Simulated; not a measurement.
# GdBRh3 (Pm-3m): relaxation of cell and ions, by script

What cell does GdBRh3 (Pm-3m) relax to? The task is a relaxation of cell and ions, for GdBRh3 (Pm-3m).

Program: an electronic-structure code through its Python package. Level of theory: DFT PBEsol, plane waves, PAW. These are calculated values, not measurements.

## Step 1: The structure

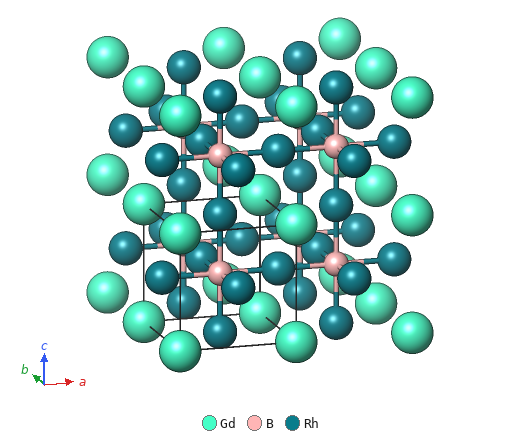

The structure that the script starts from, seen slightly off an axis (gadolinium teal, boron pink, rhodium blue). 2×2×2 cells are drawn. Atoms on cell faces are repeated.

No structure file is read: the coordinates are typed or built in the script.

## Step 2: The code

Contents of gdbrh3.py:

```python
"""Variable-cell relaxation of GdBRh3."""

import json
import warnings

import dft as az
from ase import Atoms
from ase.data import atomic_numbers
from ase.neighborlist import neighbor_list
import numpy as np
import spglib

def edges_and_angles(cell):
    cell = np.asarray(cell)
    a, b, c = np.linalg.norm(cell, axis=1)
    cosines = cell[1] @ cell[2] / (b * c), cell[0] @ cell[2] / (a * c), cell[0] @ cell[1] / (a * b)
    return (a, b, c, *np.degrees(np.arccos(cosines)))

warnings.simplefilter("ignore", az.DeckWarning)

vectors = np.array([
    [4.183, 0.0, 0.0],
    [0.0, 4.183, 0.0],
    [0.0, 0.0, 4.183],
])
system = (
    az.Lattice.of(vectors)
    .atom("Gd", (0.0, 0.0, 0.0))
    .atom("B", (0.5, 0.5, 0.5))
    .atom("Rh", (0.0, 0.5, 0.5))
    .atom("Rh", (0.5, 0.0, 0.5))
    .atom("Rh", (0.5, 0.5, 0.0))
    .moments(Gd=7)
)

# part of the cell is held
model = (
    system.calculation()
    .functional("pbesol")
    .pseudopotentials("paw")
    .basis(510)
    .kpoints(7)
    .occupations(az.OccupationsMethod.GAUSSIAN, width=0.1)
    .spin(az.SpinTreatment.COLLINEAR)
    .scf(tolerance=1e-09)
    .relax(force_tolerance=0.005, fix_cell=["c/a", "angles"])
)
done = model.run(threads=1, events_out="stream.ndjson")
with open("stream.ndjson") as stream:
    events = [json.loads(line) for line in stream]
steps = [e["data"] for e in events if e["event"] == "relax_step"]
data = done.report
for s in steps:
    flag = "" if s["accepted"] else "  (rejected)"
    print("step %2d  E = %.5f eV  largest force component = %.4f eV/A%s" % (s["step"], s["lagrangian_ev"], s["allowed_force_max_ev_ang"], flag))

first, last = steps[0], steps[-1]
symbols = [site.symbol for site in done.lattice.sites]
print(f"energy gained {first['lagrangian_ev'] - last['lagrangian_ev']:.4f} eV in {len(steps) - 1} steps")
for label, vectors in (("before", first["cell_ang"]), ("after", done.lattice.cell_ang)):
    print(label, "a b c (A) {:.4f} {:.4f} {:.4f}  angles {:.2f} {:.2f} {:.2f}".format(*edges_and_angles(vectors)), f" V = {abs(np.linalg.det(vectors)):.3f} A^3")
print("final stress xx yy zz (GPa, compression positive):", np.round(np.diag(data["stress_gpa"]), 3) + 0.0)

final = Atoms(symbols, positions=last["positions_ang"], cell=done.lattice.cell_ang, pbc=True)
i, j, d = neighbor_list("ijd", final, 4.5)
print("neighbours within 1.15 times the shortest distance of each atom (A)")
for atom in range(len(final)):
    near = [m for m in np.argsort(d) if i[m] == atom]
    shell = [m for m in near if d[m] < 1.15 * d[near[0]]]
    print(f"{symbols[atom]}{atom} ({len(shell)}):", ", ".join(f"{symbols[j[m]]} {d[m]:.3f}" for m in shell))

fractions = [site.position_frac for site in done.lattice.sites]
numbers = [atomic_numbers[s] for s in symbols]
for tolerance in (1e-3, 1e-2, 1e-1):
    print(f"space group at {tolerance} A:", spglib.get_spacegroup((done.lattice.cell_ang, fractions, numbers), symprec=tolerance))

for key in ("converged", "n_iterations", "n_electrons", "n_kpoints", "n_pw", "n_symmetry_ops", "free_energy_ev", "fermi_energy_ev"):
    print(f"{key:18s} {data[key]}")

print(f"net moment {data['magnetization_mub']:.3f} muB, absolute {data['absolute_magnetization_mub']:.3f} muB")
for index, (site, m) in enumerate(zip(done.lattice.sites, data["site_moments_mub"])):
    print(f"  {index:2d} {site.symbol:2s} {m:7.3f}")
```

## Step 3: Running it

Launch:

```
$ python gdbrh3.py
```

The log of the run:

```text
step  1  E = -28400.65729 eV  largest force component = 0.0000 eV/A
step  2  E = -28400.66503 eV  largest force component = 0.0000 eV/A
step  3  E = -28400.66729 eV  largest force component = 0.0000 eV/A
step  4  E = -28400.66712 eV  largest force component = 0.0000 eV/A
energy gained 0.0098 eV in 3 steps
before a b c (A) 4.1830 4.1830 4.1830  angles 90.00 90.00 90.00  V = 73.192 A^3
after a b c (A) 4.1626 4.1626 4.1626  angles 90.00 90.00 90.00  V = 72.125 A^3
final stress xx yy zz (GPa, compression positive): [-0.041 -0.041 -0.041]
neighbours within 1.15 times the shortest distance of each atom (A)
Gd0 (12): Rh 2.943, Rh 2.943, Rh 2.943, Rh 2.943, Rh 2.943, Rh 2.943, Rh 2.943, Rh 2.943, Rh 2.943, Rh 2.943, Rh 2.943, Rh 2.943
B1 (6): Rh 2.081, Rh 2.081, Rh 2.081, Rh 2.081, Rh 2.081, Rh 2.081
Rh2 (2): B 2.081, B 2.081
Rh3 (2): B 2.081, B 2.081
Rh4 (2): B 2.081, B 2.081
space group at 0.001 A: Pm-3m (221)
space group at 0.01 A: Pm-3m (221)
space group at 0.1 A: Pm-3m (221)
converged          True
n_iterations       4
n_electrons        72.0
n_kpoints          40
n_pw               1863
n_symmetry_ops     16
free_energy_ev     -28400.66712379705
fermi_energy_ev    18.900237341225484
net moment 6.901 muB, absolute 7.172 muB
   0 Gd   6.939
   1 B    0.002
   2 Rh  -0.039
   3 Rh  -0.039
   4 Rh  -0.039
```

It took 1.8 min on 1 thread of Arm Neoverse V1, shared host; peak memory 0.68 GiB.

## Step 4: The run's own record

From the engine's report, whether the script printed it or not:

```csv
item,value
SCF cycles in all,46
k-points solved,40
plane waves,1863
bands,48
valence electrons,72
free energy (eV),-28400.66712
Fermi level (eV),18.900
pressure (GPa; positive when compressed),-0.04
```

## Step 5: How the relaxation went

Relaxation path:

| step | E - E(step 1) (eV/cell) | largest force component (eV/Å) | pressure (GPa) | volume (Å³) |
| --- | --- | --- | --- | --- |
| 1 | 0.0000 | 0.0000 | -2.87 | 73.19 |
| 2 | -0.0077 | 0.0000 | 1.46 | 71.59 |
| 3 | -0.0100 | 0.0000 | -0.04 | 72.13 |
| 4 | -0.0098 | 0.0000 | -0.04 | 72.13 |

Step 1 is the start. Step 4 repeats the geometry before it on a plane-wave basis chosen anew for that cell, so its energy need not be comparable with the rows above.

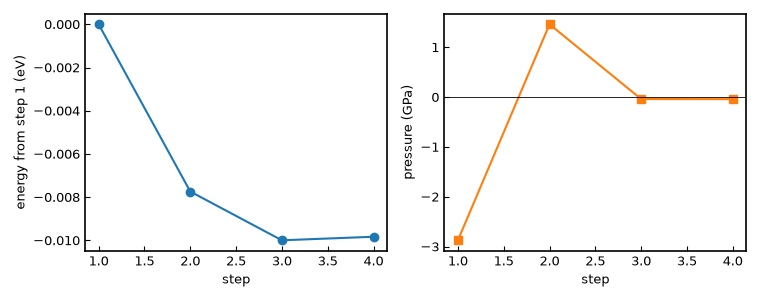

Energy and pressure along the relaxation.

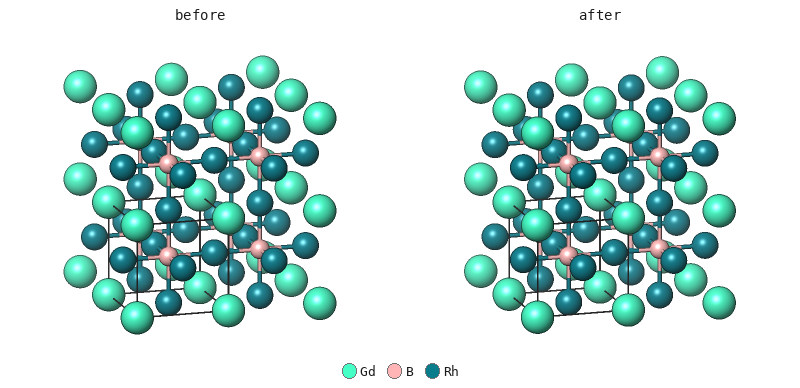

Before and after, at one scale. The change is too small to see at this scale.

|  | before | after | change |
| --- | --- | --- | --- |
| a (Å) | 4.183 | 4.163 | -0.5 % |
| b (Å) | 4.183 | 4.163 | -0.5 % |
| c (Å) | 4.183 | 4.163 | -0.5 % |
| volume (Å³/atom) | 14.64 | 14.43 | -1.5 % |
| shortest distance (Å) | 2.091 | 2.081 | -0.5 % |
| space group (0.01 Å) | Pm-3m | Pm-3m | same |

## Step 6: The same input on the command line

The engine's input of that run, saved to a file, gives the whole log.

Contents of input.yaml:

```yaml
crystal:
  lattice:
    - [4.183, 0.0, 0.0]
    - [0.0, 4.183, 0.0]
    - [0.0, 0.0, 4.183]
  atoms:
    - { symbol: Gd, position: [0.0, 0.0, 0.0] }
    - { symbol: B, position: [0.5, 0.5, 0.5] }
    - { symbol: Rh, position: [0.0, 0.5, 0.5] }
    - { symbol: Rh, position: [0.5, 0.0, 0.5] }
    - { symbol: Rh, position: [0.5, 0.5, 0.0] }
basis:
  ecutwfc: 510.0
kpoints:
  mp_grid: { grid: [7, 7, 7] }
hamiltonian:
  xc: pbesol
  pseudopotentials: { kind: paw }
magnetization:
  spin_polarized: true
  per_species: { Gd: 7.0 }
scf:
  convergence: { dr2_threshold: 1.0e-09 }
  occupations: { method: gaussian, width: 0.1 }
relax:
  f_tol: 0.005
  cell: { fix: ["c/a", angles] }
```

Launch:

```
$ dft run input.yaml --threads 1 --pin off --max-ram 3072MiB --backend cpu --events-out ev --progress --plain --runs-dir out
```

The log of the run, cut to the lines that bear on the results:

```text
Warning: crystal.symmetry: narrowed to the stabiliser of the fixed cell quantities (relax.cell.fix) — unitary ops 48 → 16. The narrowing is safe, since a smaller group never makes results wrong: the run goes on under it, on as many k-points as the starting group would need, or more. [...]
Warning: relax.cell: scf.convergence.dr2_threshold = 1e-9 eV is looser than the 5e-10 eV advised for a relaxation that steers and ends on the stress (1e-10 eV for each atom of the cell: 5). What an SCF threshold leaves in a stress goes as its square root, and in the free energy as the [...]
Warning: RAYON_NUM_THREADS=1 ignored (pool sized by the plan → 1); use --threads N
[...]
Pseudopotentials: kind: paw
Pseudopotential: Gd, paw, valence charge 18, recommended cutoff 420 eV (normal), Gd.paw
Pseudopotential: B, paw, valence charge 3, recommended cutoff 420 eV (normal), B.paw
Pseudopotential: Rh, paw, valence charge 17, recommended cutoff 420 eV (normal), Rh.paw
Functional definition: PBEsol
[...]
Crystal: 5 atoms, lattice volume = 73.192 Å³
Basis set: ecut = 510 eV, 1935 PW (Γ), exchange–correlation on 64×64×64 points (8 copies of the dense FFT grid, shifted against one another)
[...]
Entropy (-TS):   -0.022414 eV (-4.483 meV/atom)
Fermi energy:    18.900237 eV
[...]
--- Forces (eV/Å), atoms counted from 1 ---
  atom   1  Gd     0.00000000    -0.00000000     0.00000000
  atom   2  B     -0.00000000     0.00000000     0.00000000
  atom   3  Rh    -0.00000000    -0.00000000     0.00000000
  atom   4  Rh    -0.00000000     0.00000000    -0.00000000
  atom   5  Rh     0.00000000     0.00000000     0.00000000
[...]
--- Stress (GPa, compression-positive) ---
       -0.040776       0.000000      -0.000000
        0.000000      -0.040781      -0.000000
       -0.000000      -0.000000      -0.040776
  P = ⅓ Tr σ = -0.0408 GPa (-0.408 kbar)
--- Relaxed structure (3 steps of the walk, 3 accepted, 1 SCFs on fresh bases) ---
  F+E_penalty+E_count = -28400.66712380 eV   max|allowed force component| = 2.946e-29 eV/Å   (the final SCF, on the basis selected at the relaxed cell)
  cell:  # Å, volume = 72.1250 Å³
    - [4.162574399881006, 0.0, -1.7341519537071293e-97]
    - [0.0, 4.1625743916614795, 0.0]
    - [-1.7341519537071293e-97, 0.0, 4.162574399881006]
  atoms:
    - { symbol: Gd, position: [-1.0359414448093479e-35, 0.0, 2.8776256443146793e-37] }
    - { symbol: B, position: [0.5, 0.49999999999999994, 0.5] }
    - { symbol: Rh, position: [1.1510428480964305e-36, 0.49999999999999994, 0.5] }
    - { symbol: Rh, position: [0.5, 0.0, 0.5] }
    - { symbol: Rh, position: [0.5, 0.49999999999999994, -4.316465909544024e-37] }
```

Run time: 1.8 min. Hardware: 1 thread of Arm Neoverse V1, shared host; peak memory 0.56 GiB.

Script and command line differ by 0.000 meV in the energy.

## Step 7: Summary of results

| quantity | value |
| --- | --- |
| free energy | -28400.6671 eV (-5680.1334 eV/atom) |
| moment, net / absolute | 6.90 / 7.17 μB per cell |
| moves of the relaxation | 2 |
| energy gained (ahead of the last change of basis) | 2.0 meV/atom |
| last largest force component | 0.0000 eV/Å |
| relaxed conventional cell | a = 4.163 Å, b = 4.163 Å, c = 4.163 Å, α = 90.00°, β = 90.00°, γ = 90.00° |
| space group at the end | Pm-3m |

What this shows: The volume shrank by 1.5 % over 2 moves, and the space group stayed Pm-3m. Open f shells: without a Hubbard U, without spin-orbit coupling; the state reached hangs on the start and needn't be the lowest. Forces vanish by symmetry, so the ions can't move, and the end may be a saddle. For a metal this k-point mesh is coarse: on a finer one energies can move by several to tens of meV an atom and pressures by half a GPa or more, differences at one mesh by less. An absolute Fermi energy rests on an arbitrary zero of the periodic potential and has no direct meaning. Energies along a relaxation are free energies. Rows at an unchanged volume are solved on a plane-wave basis chosen afresh for that cell, so the energy jumps there and such rows are no steps of the walk. The program warned that this SCF threshold is loose for forces or stresses. The script silences the warnings on its input, which a real study should read.
